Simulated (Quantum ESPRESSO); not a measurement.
# Does MnS want to be a ferromagnet?

MnS (space group Fm3̄m, No. 225), with a = 5.209 Å. The total spin moment was held at a series of values (the cell holds 2 atoms), calculated in Quantum ESPRESSO with the PBEsol functional (a plane-wave cutoff of 544 eV and 8 × 8 × 8 k-points). The second plot shows the slope dE/dM, which is the magnetic field needed to hold each moment (1 meV/μB is 17.3 T). Energies count from the state without a moment.

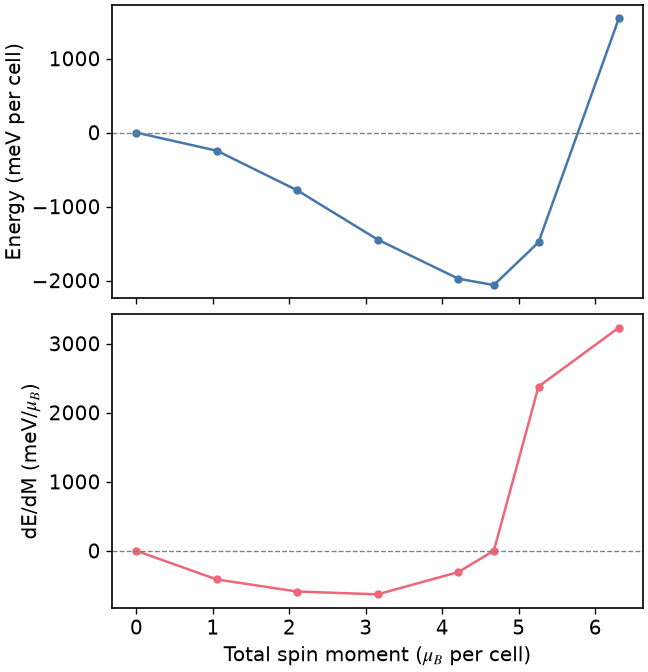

The energy falls as soon as a moment forms, so the state without spin is unstable. A run with a free moment settles at 4.67 μB per cell, where the slope vanishes. The lowest point of the curve is 2060 meV below the state without spin. Holding 6.31 μB would take about 56000 T, far more than any laboratory magnet gives. Only uniform moments are compared here, while the real crystal is an antiferromagnet below about 150 K (arXiv:1108.4537).

Measured cost of this study's runs, whether or not they are used above (Quantum ESPRESSO's pw.x, SCF, PBEsol, spin-polarised, MnS, 2 atoms, k-mesh 8×8×8, cutoff 544.2 eV): 8 runs, 12 to 16 s each, on 2 MPI ranks of Intel Xeon 6975P-C (Granite Rapids), shared host.

[This study's Quantum ESPRESSO runs used version 7.5.]
